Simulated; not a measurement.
# The vacancy V_N in AlN (F-43m) at charge +3, part 2 of 2

How does the lattice of AlN (F-43m) respond to V_N at charge +3, and which states lie at the filling edge? The model is a cell of 54 host atoms with 1 N taken out.

Plane-wave PAW DFT, r2SCAN; relaxation and single points of a defect supercell at fixed charge in a uniform background.

So far: The structure; Relaxing the atoms, r2SCAN.

## 2. Relaxing the atoms, r2SCAN (continued)

Level of this step: plane-wave PAW DFT, r2SCAN; relaxation of all atoms of a defect supercell at fixed charge in a uniform background; PAW set soft_1.

The steps of the relaxation:

```csv
step,energy less that of the first step (eV),largest force component (eV/Å)
1,0.0000,1.6817
2,-1.1130,1.0448
3,-2.2206,0.3912
4,-2.1987,0.5058
5,-2.1020,0.8172
6,-2.2747,0.1483
7,-2.2819,0.0621
8,-2.2837,0.0064
9,-2.2837,0.0064
```

Relaxation steps 4, 5 were tried and not accepted.

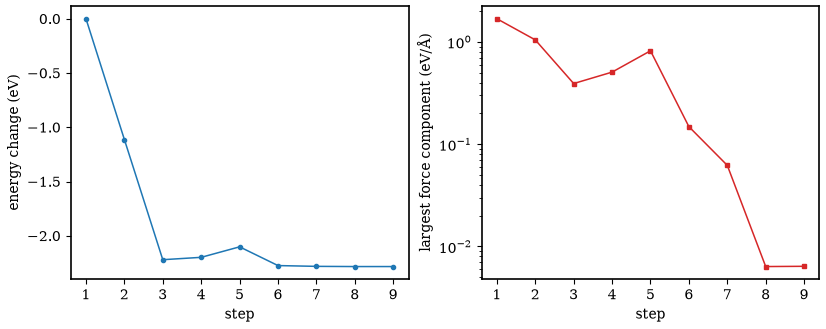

Energy and largest force along the relaxation.

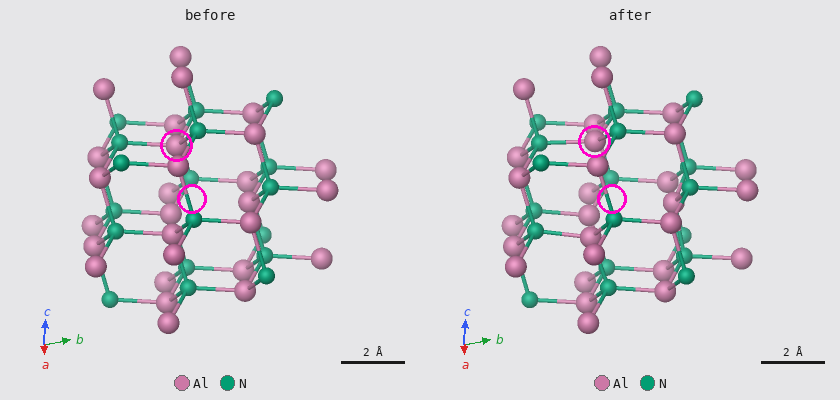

Before and after: the atoms that start within 5 Å of the centre. Al28, which moves most, is ringed if it is among them. A ring with no atom in it marks the empty centre.

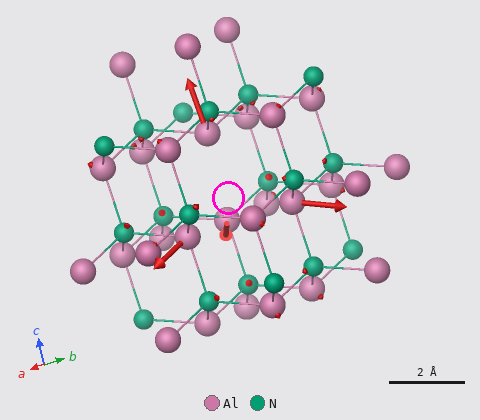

Displacements in the relaxation from the typed sites near the centre, exaggerated, the mean shift taken out; the longest in the cell stands for 0.15 Å. A ring marks the centre wherever it is empty.

The atoms that moved most (Å, from the sites as typed, ahead of the random displacement, the mean shift of all atoms taken out):

```csv
atom,dx,dy,dz,length
Al28,0.085,0.090,-0.093,0.154
Al32,0.084,-0.092,0.090,0.153
Al27,-0.086,-0.085,-0.084,0.147
Al44,-0.087,0.083,0.083,0.146
N45,0.017,-0.008,-0.009,0.021
N10,0.013,0.011,0.011,0.020
N26,0.009,0.009,0.013,0.018
N22,0.009,0.013,0.010,0.018
```

The largest force component ends at 0.0064 eV/Å, within the tolerance of 0.02 eV/Å. The energy fell by 2.28 eV, counted from the randomly displaced start.

Neighbours of the ideal centre at the end:

```csv
atom,distance (Å)
Al44,1.981
Al27,1.983
Al28,1.988
Al32,1.990
N10,2.982
N22,2.983
N45,2.985
N26,2.985
N39,2.986
N12,2.987
N43,2.987
N16,2.989
N24,2.989
N29,2.989
N33,2.991
N31,2.993
```

## 3. Levels and charges at this geometry

Defect states can disperse in a cell of this size, so the energy is taken again at a 2×2×2 shifted mesh, on the relaxed structure. This run also reports how far each state near the gap is spread, and the spin density at the nuclei.

The sampling is now a 2×2×2 shifted mesh.

File qp3_M2.point/input.yaml:

```yaml
crystal:
  checkpoint: "../qp3_M2.relax.run"
  host: checkpoint
total_charge: 3
basis:
  ecutwfc: 500
  xc_grid: 2
hamiltonian:
  xc: r2scan
  pseudopotentials: { kind: paw, paw: { folder: soft_1 } }
kpoints:
  mp_grid: { grid: [2, 2, 2], shift: [0.5, 0.5, 0.5] }
magnetization:
  spin_polarized: true
  initial_magnetization: 2
  spin_locking: { lock_magnetization: hard }
scf:
  occupations: { method: fermi_dirac, width: 0.01 }
  max_iter: 100
output:
  forces: true
  eigenvalues: true
  charged_corrections:
    epsilon: 4.64
    static_epsilon: 8.51
    defect_position: [0.416667, 0.416667, 0.416667]
  eigenstates: { localisation: true }
  populations: true
  efg: {}
checkpoint:
  read: "../qp3_M2.relax.run"
  write: "../qp3_M2.point.run"
  compress: false
  write_wavefunctions: false
  write_every: 100000
```

Started as:

```sh
$ dft run input.yaml --threads 4 --pin off --max-ram 7536MiB --backend cpu --events-out ev --progress --plain --runs-dir out
```

Numbers of over 12 decimals in the logs are rounded to 6 here.

What it wrote:

```text
[...]
crystal.checkpoint: the structure is that of <dir>, a `relax` run, at its step 9: its result, under r2scan at a charge of 3 e; 53 atoms read, 0 with a starting moment; crystal.structure_sha256 for this input is
[...]
Crystal: 53 atoms, lattice volume = 513.928 Å³
Basis set: ecut = 500 eV, 13107 PW (Γ), exchange–correlation on 144×144×144 points (8 copies of the dense FFT grid, shifted against one another)
Bands: 158, of which v1, the nominal top of the filled ones, is band 104 counted from 1 (103 counted from 0)
Symmetry: 1 space group operations
[...]
k-points: 4 of 8 (time reversal used)
[...]
Stability of the state it starts from, as read at its close in the collinear treatment: not read, because the mixer in use, unlike msr1, does not test its closes by its own steps (another_mixer); its run was given moments
Starting moments: Σ|m| = 2 μB on 53 of 53 sites; this step starts from the density that it was given
[...]
SCF iter  11: F=-24700.886637 eV  HF=-24700.886637 eV  |F-HF|=5.94e-9  |Δ(HF+E_count)|=   1.81e-8  Δρ=1.31e-6 (↑1.20e-6 ↓1.31e-6)  dr2=2.40e-8  dr2_τ=2.80e-10  dr2_m=3.09e-10  M=2.000 μB ∫|m|=2.173 μB  ethr=2.95e-11  ⟨swp⟩=2.9  Hψ=2237  notcnv=0
SCF 1 converged in 11 iterations: F = -24700.886637 eV  dr2 = 2.40e-8
[...]
this state was not tested for a lower state beside it, because the mixer in use, unlike msr1, does not test its closes by its own steps (another_mixer; see scf.mixing.algorithm and scf.lower_state_search)
SCF converged after 11 iterations
Magnetization: 2.0000 μB (105.0000 up, 103.0000 down)
Absolute magnetization: 2.1785 μB (∫|ρ↑−ρ↓|, with the PAW one-centre terms)
[...]
Per-site moments (μB) at R_I (Å): [(0.000858586, 0.754620), (0.021902, 0.754977), (0.0014293, 0.755113), [... 50 left out ...]
Free energy (F): -24700.886637 eV
[...]
Internal energy: -24700.882669 eV  (E = F + TS)
E sigma→0 (E₀):  -24700.884653 eV
Entropy (-TS):   -0.003968 eV (-0.075 meV/atom)
Fermi energy:    7.631719 (↑ 9.818967, ↓ 7.468072) eV
[...]
--- Forces (eV/Å), atoms counted from 1 ---
  atom   1  Al    -0.09883499     0.05534280     0.05846221
  atom   2  N     -0.06536128    -0.06198862    -0.06328574
  [... 7 atoms left out ...]
  atom  10  N      0.06630918    -0.04112706    -0.04197380
  [... 1 atom left out ...]
  atom  12  N     -0.04432150    -0.00882007    -0.03846910
  [... 9 atoms left out ...]
  atom  22  N     -0.01089397    -0.00069843    -0.08627835
  [... 3 atoms left out ...]
  atom  26  N     -0.01086106    -0.08495336    -0.00458606
  atom  27  Al     0.06664577     0.02914583     0.02795770
  atom  28  Al     0.01870068    -0.02549396     0.11716872
  [... 3 atoms left out ...]
  atom  32  Al     0.02006523     0.10994750    -0.02351668
  [... 6 atoms left out ...]
  atom  39  N     -0.02423299    -0.05815908    -0.03351028
  [... 4 atoms left out ...]
  atom  44  Al     0.11897027     0.03389208     0.03259240
  atom  45  N     -0.01898473    -0.09243222    -0.09380139
  [... 8 atoms left out ...]
  max |Σ_I F_I| component: 7.98e-3 eV/Å
--- PAW observables at the nuclei: V_zz in 10²¹ V/m², potentials from the cell's mean, atoms counted from 1 ---
  [... 18 lines on atoms farther from the defect left out ...]
  atom  10  N  V_zz =    +1.156372   η = 0.2422   by run symmetry: allowed
            electrostatic potential = -517.693379 V   contact ρ = 1411.051547 e/Å³   contact ρ_s (e/Å³): all electrons +0.075399, valence +0.136522
  [... 2 lines on atoms farther from the defect left out ...]
  atom  12  N  V_zz =    +1.332927   η = 0.4132   by run symmetry: allowed
[...]
atom  22  N  V_zz =    +1.209896   η = 0.0503   by run symmetry: allowed
[...]
atom  26  N  V_zz =    +1.211003   η = 0.0481   by run symmetry: allowed
[...]
atom  27  Al V_zz =    +8.027782   η = 0.0035   by run symmetry: allowed
[...]
atom  28  Al V_zz =    +8.067157   η = 0.0268   by run symmetry: allowed
[...]
atom  32  Al V_zz =    +8.056228   η = 0.0257   by run symmetry: allowed
[...]
atom  39  N  V_zz =    +1.314233   η = 0.4222   by run symmetry: allowed
[...]
atom  44  Al V_zz =    +7.985761   η = 0.0227   by run symmetry: allowed
[...]
atom  45  N  V_zz =    +1.168845   η = 0.1666   by run symmetry: allowed
[...]
--- Charged-cell corrections in eV (Makov–Payne, q = +3.000 e, ε = 4.640 of the electrons, 8.510 with the ions) ---
[...]
E_corr1          = +5.035607  (monopole, q²α_M/2εL)
  F Makov-Payne    = n/a  (the rows are of the electrons' constant alone; dft place-levels tells what screens the charge)
[...]
--- Band table (eV; the first three rows and the last of 8) ---
[...]
[... further k-points left out ...]
--- Löwdin populations: 53 sites ---
  site symbol       q [e]    m [muB]
     0     Al      1.8210    -0.0082
     1      N      6.0431     0.0312
  [... 7 atoms left out ...]
     9      N      6.0363     0.0567
  [... 1 atom left out ...]
    11      N      6.0424     0.0445
  [... 9 atoms left out ...]
    21      N      6.0397     0.0509
  [... 3 atoms left out ...]
    25      N      6.0398     0.0506
    26     Al      1.8954     0.1500
    27     Al      1.8930     0.1483
  [... 3 atoms left out ...]
    31     Al      1.8933     0.1487
  [... 6 atoms left out ...]
    38      N      6.0421     0.0448
  [... 4 atoms left out ...]
    43     Al      1.8973     0.1514
    44      N      6.0359     0.0569
  [... 8 atoms left out ...]
  spilling = 0.007928 (of n_electrons = 208.000000)
```

Run time: 91 s. Hardware: 4 threads of Arm Neoverse V2, shared host; peak memory 2.7 GiB.

The column dr2 measures how far the density is from self-consistency, as an energy; F and HF (Harris–Foulkes) agree once it is small.

Under r2SCAN at a 2×2×2 shifted mesh the largest force component on this structure is 0.18 eV/Å, so it isn't at rest in these settings.

States next to the filling edge at the first k-point, on the run's own zero (eigenstates.tsv). The participation number counts the atoms that a state is spread over, of 53; bands count from 0.

```csv
spin,band,energy (eV),occupation,participation,largest share on,share
down,96,7.079,1.00,18.7,N53,0.12
down,97,7.177,1.00,27.6,N35,0.07
down,98,7.184,1.00,29.7,N14,0.06
down,99,7.206,1.00,29.7,N6,0.05
down,100,7.261,1.00,28.8,N35,0.06
down,101,7.294,1.00,26.9,N51,0.06
down,102,7.508,0.02,24.6,N35,0.06
down,103,7.557,0.00,23.3,N18,0.07
down,104,9.005,0.00,10.1,Al44,0.15
down,105,12.501,0.00,21.8,Al27,0.14
down,106,12.898,0.00,46.7,Al28,0.04
up,99,7.079,1.00,30.9,N37,0.06
up,100,7.150,1.00,30.8,N37,0.05
up,101,7.159,1.00,30.6,N14,0.05
up,102,7.385,1.00,26.0,N20,0.06
up,103,7.405,1.00,25.1,N18,0.06
up,104,7.439,1.00,15.3,Al44,0.12
up,105,12.139,0.00,13.6,Al27,0.20
up,106,12.582,0.00,10.8,Al28,0.18
up,107,12.595,0.00,11.0,Al44,0.22
up,108,12.909,0.00,47.3,Al19,0.04
up,109,12.920,0.00,47.5,Al44,0.04
```

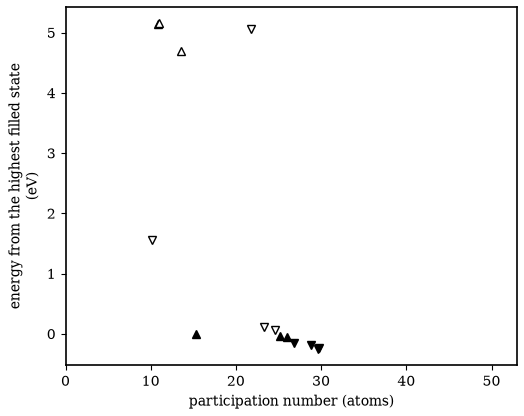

States next to the filling edge at the first k-point: energy against spread. Filled marks are occupied, open marks empty; triangles up and down are the spins.

Löwdin populations of the atoms near the centre, and their excess over far atoms of the same element, which can also hold differences between inequivalent host sites (the log counts sites from 0):

```csv
atom,distance from the centre (Å),electrons,excess
Al44,1.98,1.897,0.077
Al27,1.98,1.895,0.075
Al28,1.99,1.893,0.073
Al32,1.99,1.893,0.073
N10,2.98,6.036,0.001
N22,2.98,6.040,0.005
N45,2.98,6.036,0.001
N26,2.99,6.040,0.005
```

The largest moments in the atoms' spheres: N37 0.06, N18 0.06, N14 0.05, N6 0.05, N41 0.05, N49 0.05 μB.

Contact couplings A = (2/3) μ0 ge μB gN μN ρs / (2S h), for each element's most abundant magnetic isotope:

```csv
atom,isotope,distance from the centre (Å),contact spin density (e/Å³),A (MHz)
Al27,27Al,1.98,0.122,10.6
Al44,27Al,1.98,0.121,10.5
Al32,27Al,1.99,0.119,10.3
Al28,27Al,1.99,0.117,10.1
Al5,27Al,5.51,-0.0874,-7.5
Al13,27Al,5.51,-0.0872,-7.5
Al36,27Al,5.50,-0.0826,-7.1
Al1,27Al,5.50,-0.0782,-6.8
Al52,27Al,5.50,-0.0672,-5.8
Al38,27Al,3.52,-0.0587,-5.1
```

From the caveats of place-levels on the r2SCAN run of this state at a 2×2×2 shifted mesh, each cut to its opening words:

- charge +3 (2 μB): it parts from the run at its places by a charge that spreads by about 1.9 Å along one vector (1.3 Å or more is wide), by its potential at epsilon 4.64, taken [...]
- charge +3 (2 μB): its alignment with the host at atomic sites is doubtful: the mean over the far sites moves by -0.1792 eV from their farther parts to their nearer, more than [...]
- charge +3 (2 μB): the host's ions (past the first shell or, of a walk that freed a part, those that it held) aren't shown at rest: they stand up to 0.020 Å off their sites, 0.21 [...]
- charge +3 (2 μB): its moments are held at its close (magnetization.spin_locking), by a field of 0.163 eV a Bohr magneton, and its energy and levels are of the state that this [...]
- charge +3 (2 μB): flagged: stability check not made

## 4. Summary of results

```yaml
charge: +3
total_moment: 2.00 μB, locked in the input
energy_over_the_lowest_state_of_this_charge_uncorrected: 0.63 eV
energy_gained_in_the_first_finished_relaxation_of_this_state_as_set_up: 2.28 eV, from the randomly displaced start
largest_displacement_from_the_ideal_sites: 0.15 Å
atoms_nearest_to_the_centre: Al 1.98, Al 1.98, Al 1.99, Al 1.99, N 2.98, N 2.98, N 2.98, N 2.99, N 2.99, N 2.99, N 2.99, N 2.99, N 2.99, N 2.99 Å
states_at_the_filling_edge: filled in part
```

In words: At charge +3 the cell relaxes by 2.28 eV from its start (a figure that depends in part on that start) in its first finished relaxation; after the last one (r2SCAN) atoms stand up to 0.15 Å from the ideal sites. place-levels (r2SCAN) holds charge +3 at 0 μB (lowest) and 2 μB (0.36 eV over the lowest), and puts (+3/+2) at -0.69 eV above the valence top, with a gap of 3.99 eV. Another run of this charge, with another spin or start, lies 0.63 eV lower under r2SCAN at a 2×2×2 shifted mesh, so this is not the ground state. The energy fell by 2.284 eV from the randomly displaced start; against the sites as typed, Al28 ends farthest off, by 0.15 Å, once the mean shift is taken out. Under r2SCAN at a 2×2×2 shifted mesh, some levels at the filling edge are filled in part, under a smearing of 0.01 eV. Under r2SCAN the spin or a carrier reads as spread out; as far as it is, those hyperfine couplings shrink as the cell grows and aren't those of a centre alone. Limits: the images are only 9.0 Å apart; r2SCAN makes the gap too small and tends to spread out bound carriers; force components of up to 0.18 eV/Å remain in a run at the final settings.

[Logs are printed without paths, hosts, clocks, repeated set-up lines and the standing remarks that a program may print on its own settings, such as how far it seeks lower states.]

[Hosts, paths, dates, database ids (printed as entryN), source tags and the programs' standing remarks are cut or masked in the printed files.]

[A defect's name tells the site on which it was built; relaxed atoms can leave that site.]

[For some hosts the program warned that the k-mesh of the response run may be too coarse for force constants and the static dielectric constant; such warnings are not shown here.]
